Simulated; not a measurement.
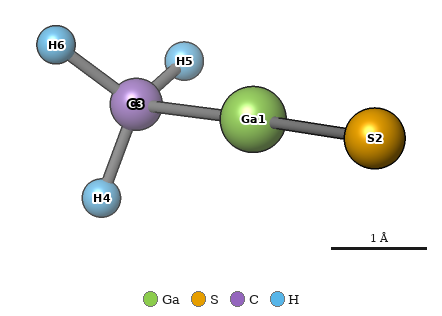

Fig. 1: The structure as given in the input (ball-and-stick view, seen at a tilt; atoms are numbered from 1 in the order of the input). Sticks mark near contacts. Bond lengths as drawn: C–Ga 1.93 Å, C–H 1.09 Å and Ga–S 2.01 Å.

## Run report: CH$_{3}$GaS, geometry relaxation

The run: geometry relaxation of CH$_{3}$GaS. Method and program: RKS PBE0-D4/def2-TZVP.

Figures and captions count atoms from 1; the log counts them from 0 in places.

Output
```
Functional definition: PBE0
  name "PBE0"
  cite "Adamo & Barone, J. Chem. Phys. 110, 6158 (1999) doi:10.1063/1.478522"
  cite "Perdew, Burke & Ernzerhof, Phys. Rev. Lett. 77, 3865 (1996) doi:10.1103/PhysRevLett.77.3865"
  parent pbe
  parameter a = 0.25
  parameter kappa = 0.804
  parameter beta = 0.06672455060314922
  exchange = (1 - a)*pbe_x(kappa = kappa, mu = beta*pi^2/3) + a*exact_x
  correlation = pbe_c(beta = beta)
996 factors; their error is unknown
mean field evaluation 1: about -64281.6668 eV, gradient 5.8e1 eV
mean field evaluation 2: about -64274.3573 eV, gradient 8.0e1 eV
mean field evaluation 4: about -64288.7768 eV, gradient 4.0e0 eV
mean field evaluation 8: about -64288.8170 eV, gradient 7.7e-2 eV
mean field evaluation 16: about -64289.0219 eV, gradient 1.0e-5 eV
mean field -64289.02189979 eV, -2362.5779781533 hartree, gradient 1.0e-5 eV, S^2 0.000000; 0 other end points of the search recorded, 0 dependent functions left out
the calculation of the forces begins
reference -64289.02192527 eV, -2362.5779790895 hartree; 28, 28 occupied and 106, 106 virtual orbitals, 996 factors
relax step   1: F+E_penalty+E_count = -64289.11215602 eV  Δ(F+E_penalty+E_count) = +0.000e0 eV  max|allowed force component| = 5.467e-2 eV/Å  Δτ_max = 0.0000 Å  (26 SCF iters, accepted)
these checks for a lower state are left out or cut short: starts, cluster_reference, orbital_swaps, neighbouring_geometries, increment
996 factors; their error is unknown
mean field -64289.02216308 eV, -2362.5779878289 hartree, gradient 1.3e-5 eV, S^2 0.000000; 0 other end points of the search recorded, 0 dependent functions left out
the calculation of the forces begins
reference -64289.02218856 eV, -2362.5779887651 hartree; 28, 28 occupied and 106, 106 virtual orbitals, 996 factors
relax step   2: F+E_penalty+E_count = -64289.11243872 eV  Δ(F+E_penalty+E_count) = -2.827e-4 eV  max|allowed force component| = 1.096e-2 eV/Å  Δτ_max = 0.0073 Å  (33 SCF iters, accepted)
these checks for a lower state are left out or cut short: starts, cluster_reference, orbital_swaps, neighbouring_geometries, increment
996 factors; their error is unknown
mean field -64289.02221627 eV, -2362.5779897837 hartree, gradient 1.3e-5 eV, S^2 0.000000; 0 other end points of the search recorded, 0 dependent functions left out
the calculation of the forces begins
reference -64289.02224175 eV, -2362.5779907199 hartree; 28, 28 occupied and 106, 106 virtual orbitals, 996 factors
relax step   3: F+E_penalty+E_count = -64289.11248392 eV  Δ(F+E_penalty+E_count) = -4.520e-5 eV  max|allowed force component| = 3.076e-3 eV/Å  Δτ_max = 0.0036 Å  (33 SCF iters, accepted)
996 factors; their error is unknown
mean field evaluation 32: about -64288.8206 eV, gradient 2.3e-1 eV
```

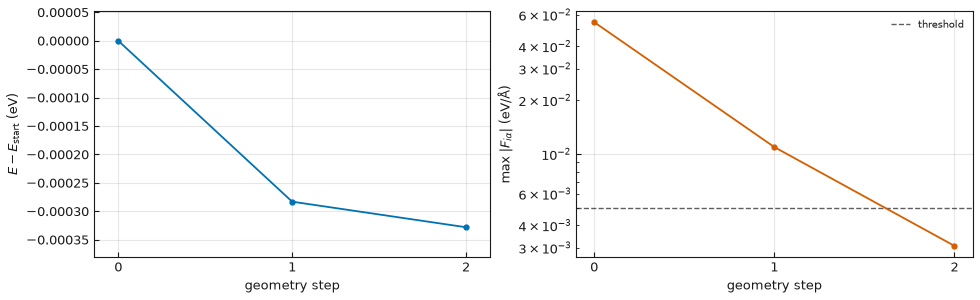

Fig. 2: Progress of the relaxation, step by step (the first geometry is step 0 here and step 1 in the log). The largest move after the best rigid fit is that of Ga1, 0.011 Å. By element the largest moves are Ga 0.011 Å, S 0.007 Å, H 0.003 Å, C 0.001 Å. The energy falls by next to nothing (0.0 eV) in 2 geometry steps. The largest force component goes from 0.055 to 0.0031 eV/Å. (Atoms are counted from 1 in the order of the input.)

```
mean field -64289.02221627 eV, -2362.5779897837 hartree, gradient 1.8e-5 eV, S^2 0.000000; 1 other end points of the search recorded, 0 dependent functions left out
the calculation of the forces begins
reference -64289.02224175 eV, -2362.5779907199 hartree; 28, 28 occupied and 106, 106 virtual orbitals, 996 factors
Total energy: -64289.11250940 eV, -2362.5813079947 hartree
Atom 0 at    -1.240352     0.670002    -1.148205 Å, force    -0.000082     0.000514     0.001198 eV/Å
Atom 1 at    -1.260792    -0.026998    -3.033110 Å, force     0.000998    -0.001180    -0.000682 eV/Å
Atom 2 at    -1.223826     1.342547     0.662782 Å, force    -0.000755     0.001039    -0.000532 eV/Å
Atom 3 at    -2.038670     2.054860     0.798247 Å, force     0.000214     0.000910     0.003076 eV/Å
Atom 4 at    -0.275434     1.842252     0.864050 Å, force     0.000070    -0.000199    -0.001579 eV/Å
Atom 5 at    -1.349450     0.518168     1.365813 Å, force    -0.000445    -0.001084    -0.001481 eV/Å
Dipole moment:     0.010170     0.357076     0.964900 e Å
```

Trajectory as extended XYZ (Å, eV, eV/Å), 3 frames, from step=1 to step=3
```
6
Properties=species:S:1:pos:R:3:forces:R:3 step=1 energy=-64289.11216
Ga   -1.2321    0.6636   -1.1451   -0.0331   0.0093  -0.0547
S    -1.2658   -0.0232   -3.0352    0.0131   0.0037   0.0410
C    -1.2246    1.3431    0.6629    0.0267  -0.0174   0.0059
H    -2.0402    2.0552    0.7952    0.0012  -0.0049  -0.0056
H    -0.2763    1.8427    0.8650   -0.0003   0.0084   0.0040
H    -1.3495    0.5194    1.3667   -0.0077   0.0010   0.0093
6
Properties=species:S:1:pos:R:3:forces:R:3 step=2 energy=-64289.11244
Ga   -1.2376    0.6678   -1.1474   -0.0063   0.0093   0.0094
S    -1.2630   -0.0250   -3.0333    0.0041  -0.0079  -0.0110
C    -1.2236    1.3423    0.6628    0.0083  -0.0054   0.0004
H    -2.0391    2.0542    0.7953   -0.0015   0.0028   0.0054
H    -0.2757    1.8427    0.8651   -0.0013   0.0018  -0.0026
H    -1.3495    0.5189    1.3670   -0.0033  -0.0006  -0.0017
6
Properties=species:S:1:pos:R:3:forces:R:3 step=3 energy=-64289.11248
Ga   -1.2404    0.6700   -1.1482   -0.0001   0.0005   0.0012
S    -1.2608   -0.0270   -3.0331    0.0010  -0.0012  -0.0007
C    -1.2238    1.3425    0.6628   -0.0008   0.0010  -0.0005
H    -2.0387    2.0549    0.7982    0.0002   0.0009   0.0031
H    -0.2754    1.8423    0.8640    0.0001  -0.0002  -0.0016
H    -1.3495    0.5182    1.3658   -0.0004  -0.0011  -0.0015
```

This output came from the following input.

Input
```yaml
crystal:
  periodic: [false, false, false]
  atoms:
    - {symbol: Ga, position_ang: [-1.232109, 0.663640, -1.145095]}
    - {symbol: S, position_ang: [-1.265818, -0.023197, -3.035210]}
    - {symbol: C, position_ang: [-1.224563, 1.343125, 0.662945]}
    - {symbol: H, position_ang: [-2.040162, 2.055180, 0.795232]}
    - {symbol: H, position_ang: [-0.276335, 1.842659, 0.865015]}
    - {symbol: H, position_ang: [-1.349538, 0.519423, 1.366689]}
basis:
  gaussian: {orbitals: def2-TZVP}
hamiltonian: {xc: pbe0, dispersion: d4}
relax: {f_tol: 0.005, max_steps: 200}
```

Run as:
```bash
dft run in.yaml --threads 8 --pin off --events-out ev --progress --plain --max-ram 19148MiB
```

Results in brief

```tsv
quantity	value
outcome	converged
total energy	−64289.1125 eV
mean-field energy	−64289.0222 eV
dispersion energy	−0.0903 eV
SCF solution under orbital rotations	stable
largest force (length of the vector) at the end	0.003 eV/Å
dipole moment	4.94 D
hardware	8 threads of Arm Neoverse V1, 23 GiB of memory available, shared host
wall time	3.3 s (CPU time 22 s)
peak memory	0.52 GiB
```
